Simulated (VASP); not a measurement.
# ZnS (Sphalerite): structure and properties in VASP, part 4 of 4

How well does r2SCAN reproduce what experiment finds for ZnS (Sphalerite)? The cell is relaxed first, and properties follow on it. The start is a cell from a database of measured crystal structures.

VASP 6.6.1, plane waves and PAW; the level of theory is named at each step.

So far, least gap on mesh and path (eV): step 5 (bands along the symmetry lines (r2SCAN)) 2.73; step 9 (band structure (HSE06)) 3.41.

### Step 10. Bands along the symmetry lines (TB-mBJ)

This step: TB-mBJ; plane waves and PAW (Zn, S) (VASP 6.6.1).

Levels along the symmetry lines show where the bands peak and cross; KPOINTS_OPT computes them in the converged potential. TB-mBJ is a local potential fitted to gaps: it costs far less than a hybrid but gives no energy.

File INCAR:

```
SYSTEM = ZnS
PREC = Accurate
ENCUT = 400
EDIFF = 1E-06
NELM = 150
ISMEAR = 0
SIGMA = 0.05
LREAL = .FALSE.
ALGO = Normal
METAGGA = MBJ
LASPH = .TRUE.
NBANDS = 21
LORBIT = 11
LWAVE = .FALSE.
LCHARG = .FALSE.
KPAR = 2
```

File POSCAR:

```
ZnS
1.0
    0.0000000000      2.6902736767      2.6902736767
    2.6902736767      0.0000000000      2.6902736767
    2.6902736767      2.6902736767      0.0000000000
Zn S
1 1
Direct
    0.0000000000      0.0000000000      0.0000000000
    0.2500000000      0.2500000000      0.2500000000
```

File KPOINTS:

```
Automatic mesh
0
Gamma
7 7 7
0 0 0
```

File KPOINTS_OPT:

```
Line mode
16
Line-mode
Reciprocal
  0.00000000   0.00000000   0.00000000 GAMMA
  0.50000000   0.00000000   0.50000000 X

  0.50000000   0.00000000   0.50000000 X
  0.50000000   0.25000000   0.75000000 W

  0.50000000   0.25000000   0.75000000 W
  0.37500000   0.37500000   0.75000000 K

  0.37500000   0.37500000   0.75000000 K
  0.00000000   0.00000000   0.00000000 GAMMA

  0.00000000   0.00000000   0.00000000 GAMMA
  0.50000000   0.50000000   0.50000000 L

  0.50000000   0.50000000   0.50000000 L
  0.62500000   0.25000000   0.62500000 U

  0.62500000   0.25000000   0.62500000 U
  0.50000000   0.25000000   0.75000000 W

  0.50000000   0.25000000   0.75000000 W
  0.50000000   0.50000000   0.50000000 L

  0.50000000   0.50000000   0.50000000 L
  0.37500000   0.37500000   0.75000000 K

  0.62500000   0.25000000   0.62500000 U
  0.50000000   0.00000000   0.50000000 X
```

PAW data sets: Zn and S (PBE family, release 64).

Started as:

```
$ mpirun -np 2 vasp_std
```

Log:

```text
[... set-up lines as in an earlier step ...]
 entering main loop
       N       E                     dE             d eps       ncg     rms          rms(c)
DAV:   1     0.231410474402E+03    0.23141E+03   -0.69915E+03   848   0.850E+02
DAV:   2     0.136414526030E+03   -0.94996E+02   -0.85658E+02   870   0.205E+02
DAV:   3     0.128656311731E+03   -0.77582E+01   -0.76652E+01  1009   0.583E+01
DAV:   4     0.128569694019E+03   -0.86618E-01   -0.86575E-01   953   0.609E+00
DAV:   5     0.128569319532E+03   -0.37449E-03   -0.37448E-03   978   0.417E-01    0.130E+01
DAV:   6     0.128750323573E+03    0.18100E+00   -0.13341E+01   905   0.978E+01    0.186E+01
DAV:   7     0.129620474756E+03    0.87015E+00   -0.22481E+00   971   0.177E+01    0.175E+01
DAV:   8     0.129494417841E+03   -0.12606E+00   -0.21838E-01   935   0.347E+00    0.155E+01
DAV:   9     0.131141516129E+03    0.16471E+01   -0.97129E-01   997   0.165E+01    0.344E+00
DAV:  10     0.131479967493E+03    0.33845E+00   -0.40968E-01   898   0.465E+00    0.523E+00
DAV:  11     0.130357764089E+03   -0.11222E+01   -0.40010E-01   860   0.503E+00    0.142E+01
DAV:  12     0.131603995693E+03    0.12462E+01   -0.38360E-01   850   0.415E+00    0.399E+00
DAV:  13     0.131354455659E+03   -0.24954E+00   -0.27805E-01   920   0.473E+00    0.356E+00
DAV:  14     0.131455937765E+03    0.10148E+00   -0.63105E-02   870   0.231E+00    0.762E-01
DAV:  15     0.131453087710E+03   -0.28501E-02   -0.67224E-03   860   0.880E-01    0.117E+00
DAV:  16     0.131473620258E+03    0.20533E-01   -0.49710E-04   940   0.210E-01    0.658E-01
DAV:  17     0.131529444362E+03    0.55824E-01   -0.66875E-04   953   0.375E-01    0.456E-01
DAV:  18     0.131548897338E+03    0.19453E-01   -0.17092E-04   958   0.135E-01    0.947E-01
DAV:  19     0.131533622249E+03   -0.15275E-01   -0.90418E-05   885   0.616E-02    0.909E-01
DAV:  20     0.131500669465E+03   -0.32953E-01   -0.27099E-04   915   0.854E-02    0.805E-01
DAV:  21     0.131457441667E+03   -0.43228E-01   -0.54024E-04   900   0.134E-01    0.615E-01
DAV:  22     0.131413917284E+03   -0.43524E-01   -0.53925E-04   933   0.142E-01    0.408E-01
DAV:  23     0.131378846086E+03   -0.35071E-01   -0.37544E-04   895   0.120E-01    0.245E-01
DAV:  24     0.131357705507E+03   -0.21141E-01   -0.16219E-04   938   0.857E-02    0.149E-01
DAV:  25     0.131341192125E+03   -0.16513E-01   -0.58142E-05   903   0.469E-02    0.170E-02
DAV:  26     0.131338054788E+03   -0.31373E-02   -0.14168E-05   910   0.296E-02    0.326E-02
DAV:  27     0.131336701999E+03   -0.13528E-02   -0.33584E-06   920   0.218E-02    0.670E-02
DAV:  28     0.131343359563E+03    0.66576E-02   -0.60990E-06   905   0.122E-02    0.195E-02
DAV:  29     0.131343045378E+03   -0.31418E-03   -0.33833E-06   988   0.157E-02    0.120E-02
DAV:  30     0.131344578357E+03    0.15330E-02   -0.37782E-07   538   0.509E-03    0.173E-02
[...]
DAV:  38     0.131341867202E+03    0.82911E-04   -0.99029E-09   475   0.883E-04    0.206E-03
DAV:  39     0.131341724320E+03   -0.14288E-03   -0.27042E-09   480   0.502E-04    0.203E-04
DAV:  40     0.131341738276E+03    0.13956E-04   -0.18841E-09   460   0.388E-04    0.589E-04
DAV:  41     0.131341684700E+03   -0.53576E-04   -0.52886E-10   480   0.203E-04    0.197E-04
DAV:  42     0.131341686192E+03    0.14915E-05   -0.31478E-10   475   0.167E-04    0.537E-05
DAV:  43     0.131341673355E+03   -0.12837E-04   -0.69633E-11   480   0.757E-05    0.120E-04
DAV:  44     0.131341679542E+03    0.61873E-05   -0.24310E-11   480   0.644E-05    0.201E-05
DAV:  45     0.131341681041E+03    0.14992E-05   -0.20587E-11   480   0.275E-05    0.286E-05
DAV:  46     0.131341683324E+03    0.22824E-05   -0.54094E-12   465   0.197E-05    0.369E-05
DAV:  47     0.131341685886E+03    0.25625E-05   -0.48639E-12   465   0.120E-05    0.181E-05
DAV:  48     0.131341688054E+03    0.21674E-05   -0.43685E-12   460   0.819E-06    0.252E-06
DAV:  49     0.131341688973E+03    0.91932E-06    0.87455E-13   465   0.551E-06
   1 F= 0.13134169E+03 E0= 0.13134169E+03  d E =-.266375E-16
 Start KPOINTS_OPT (optional k-point list driver)
k-point batch [1-20\160]
       N       E                     dE             ncg
DAV:   1     0.118590571213E+04   -0.65529E+04      856
DAV:   2    -0.779506411765E+03   -0.19654E+04      889
DAV:   3    -0.926012646714E+03   -0.14651E+03      978
DAV:   4    -0.927486345659E+03   -0.14737E+01      999
DAV:   5    -0.927491689246E+03   -0.53436E-02      970
DAV:   6    -0.927491725492E+03   -0.36246E-04     1008
DAV:   7    -0.927491725787E+03   -0.29480E-06      836
[...]
k-point batch [141-160\160]
       N       E                     dE             ncg
DAV:   1     0.101458928134E+04   -0.11613E+05      856
DAV:   2    -0.878011516264E+03   -0.18926E+04      880
DAV:   3    -0.101908051294E+04   -0.14107E+03     1042
DAV:   4    -0.102048158179E+04   -0.14011E+01      920
DAV:   5    -0.102048686446E+04   -0.52827E-02      999
DAV:   6    -0.102048690326E+04   -0.38801E-04      953
DAV:   7    -0.102048690360E+04   -0.34729E-06      837
```

Wall time 1.7 min (2 MPI ranks of AMD EPYC 7R43, shared host); peak memory 0.28 GiB; 3.4 min of CPU time.

OUTCAR, selected parts (step 10):

```text
   NELECT =      18.0000    total number of electrons

 E-fermi :   2.7241

 k-point     1 :       0.0000    0.0000    0.0000
  band No.  band energies     occupation
    ...
      5      -2.8222      2.00000
      6      -2.8222      2.00000
      7       2.4508      2.00000
      8       2.4508      2.00000
      9       2.4512      2.00000
     10       6.1974      0.00000
     11      10.0068      0.00000
     12      10.0068      0.00000
     13      10.0118      0.00000
     14      14.7568      0.00000
    ...

  Total      -92.5944698    -92.5944698    -92.5944698      0.0000000      0.0000000      0.0000000
  in kB    -3809.5725544  -3809.5725544  -3809.5725544      0.0000000      0.0000000      0.0000000
  external PRESSURE =   -3809.5725544 kB  Pullay stress =       0.0000000 kB

 POSITION                                       TOTAL-FORCE (eV/Angst)
 -----------------------------------------------------------------------------------
      0.00000      0.00000      0.00000        -0.000000     -0.000000     -0.000000
      1.34514      1.34514      1.34514         0.000000      0.000000      0.000000
 -----------------------------------------------------------------------------------
    total drift:                                0.000411      0.000411      0.000411

  FREE ENERGIE OF THE ION-ELECTRON SYSTEM (eV)
  ---------------------------------------------------
  free  energy   TOTEN  =       131.3416889731 eV

  energy  without entropy=      131.3416889731  energy(sigma->0) =      131.34168897

[... 8 parts as in an earlier step ...]

[... 9 further parts left out ...]
```

This functional is a potential without an energy, so its energies, forces and stress mean nothing and are not read.

This step gave:

```
SCF cycles                        : 49
bands                             : 21
irreducible k-points              : 20
Fermi energy                      : 2.724 eV
least gap on mesh and path        : 3.746 eV
least direct gap on mesh and path : 3.746 eV
```

Electronic bands along the path, in eV, zero at the valence-band top; v1 is the highest filled band, c1 the lowest empty one:

| point | v4 | v3 | v2 | v1 | c1 | c2 | c3 | c4 |
| --- | --- | --- | --- | --- | --- | --- | --- | --- |
| Γ | -5.27 | 0.00 | 0.00 | 0.00 | 3.75 | 7.56 | 7.56 | 7.56 |
| X | -5.10 | -4.05 | -2.06 | -2.06 | 4.53 | 5.29 | 12.30 | 13.56 |
| W | -4.94 | -4.10 | -2.49 | -2.47 | 6.61 | 7.32 | 9.10 | 9.14 |
| K | -4.99 | -4.14 | -2.82 | -1.66 | 5.29 | 7.08 | 10.38 | 10.85 |
| Γ | -5.27 | 0.00 | 0.00 | 0.00 | 3.75 | 7.56 | 7.56 | 7.56 |
| L | -5.12 | -4.86 | -0.79 | -0.79 | 4.75 | 7.94 | 7.94 | 10.18 |
| U | -4.99 | -4.14 | -2.82 | -1.66 | 5.29 | 7.08 | 10.38 | 10.85 |
| W | -4.94 | -4.10 | -2.49 | -2.47 | 6.61 | 7.32 | 9.10 | 9.14 |
| L | -5.12 | -4.86 | -0.79 | -0.79 | 4.75 | 7.94 | 7.94 | 10.18 |
| K | -4.99 | -4.14 | -2.82 | -1.66 | 5.29 | 7.08 | 10.38 | 10.85 |
| jump to U | -4.99 | -4.14 | -2.82 | -1.66 | 5.29 | 7.08 | 10.38 | 10.85 |
| X | -5.10 | -4.05 | -2.06 | -2.06 | 4.53 | 5.29 | 12.30 | 13.56 |

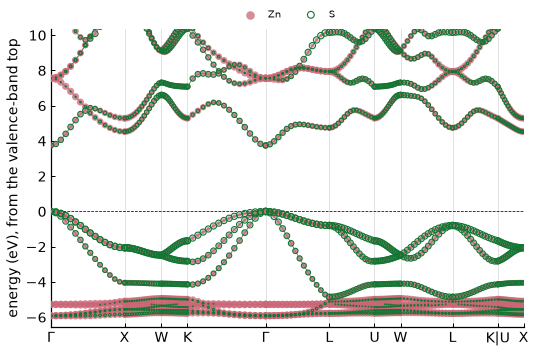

Electronic bands along the path; dots are coloured as in the legend, and their area grows with the weight.

The gap moves by +1.01 eV against r2SCAN.

### Step 11. Outcome

| Quantity | Value |
| --- | --- |
| relaxed volume | 19.47 Å³/atom |
| relaxed conventional cell a, b, c | 5.381, 5.381, 5.381 Å |
| space group after relaxing, within 0.02 Å | F-43m (No. 216) |
| band gap | 2.73 eV, direct |
| gap among the points of the DOS mesh alone, an upper bound | 2.73 eV |
| strongest peak of ε2, mean over directions | 6.92 eV |
| ε1 at zero frequency, no local fields, mean | 5.58 |
| band gap (HSE06) | 3.41 eV, direct |
| band gap (TB-mBJ) | 3.75 eV, direct |

**Reading.** With r2SCAN, ZnS (Sphalerite) relaxes to 19.47 Å³/atom in space group F-43m (held by the symmetry of the run) and has a direct gap of 2.73 eV (3.41 eV with HSE06). Against the listed cell the volume lies -1.6 %. Bands along the symmetry lines (r2SCAN): On this path the gap is direct, 2.73 eV, with the valence top at Γ and the conduction bottom at Γ. Band structure (HSE06): The path shows a direct gap of 3.41 eV (valence top at Γ, conduction bottom at Γ). Bands along the symmetry lines (TB-mBJ): The path shows a direct gap of 3.75 eV (valence top at Γ, conduction bottom at Γ). The other levels ran on the cell relaxed with r2SCAN, and without spin-orbit coupling unless named. Semilocal functionals usually underestimate gaps. No search among competing phases was made, and a listed structure need not be the one stable at ambient conditions. All values are for a static lattice at zero temperature.

Calculation against experiment:

| quantity | measured | r2SCAN | HSE06 | TB-mBJ |
| --- | --- | --- | --- | --- |
| lattice constant a (Å) | 5.411 | 5.381 (-0.6 %) | - | - |
| band gap (direct gap) (eV) | 3.85 | 2.73 (-1.12 eV) | 3.41 (-0.44 eV) | 3.75 (-0.10 eV) |

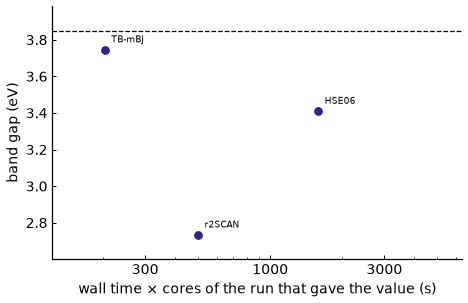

The band gap by level, against the cost of each run; the dashed line is the measured value.

Measured values from pmc:11595366 (2024) and arxiv:0911.5022 (2009).

**Verdict.** The lattice constant a is off by -0.6 %: good agreement. For the band gap, of the levels listed nearest comes TB-mBJ (-0.10 eV, good agreement) and farthest r2SCAN (-1.12 eV, a clear miss). Zero-point and thermal motion shift the measured gap. The grades are ours: good and fair within 0.7 and 1.5 % for the lattice constant a. For lattice constants the calculation has a static lattice, without zero-point motion or thermal expansion.

[Lines on the potential files, build, host, timing and source positions are cut from VASP's logs without a mark.]

[Logs are printed without paths, hosts, clocks, repeated set-up lines and the standing remarks that a program may print on its own settings, such as how far it seeks lower states.]

[Hosts, paths, dates, database ids (printed as entryN), source tags and the programs' standing remarks are cut or masked in the printed files.]

[A measured line is paired with the nearest computed mode of its activity, which favours agreement.]

[In band tables of VASP the shares of atoms and orbitals are scaled to a sum of 1 inside the atoms' spheres.]
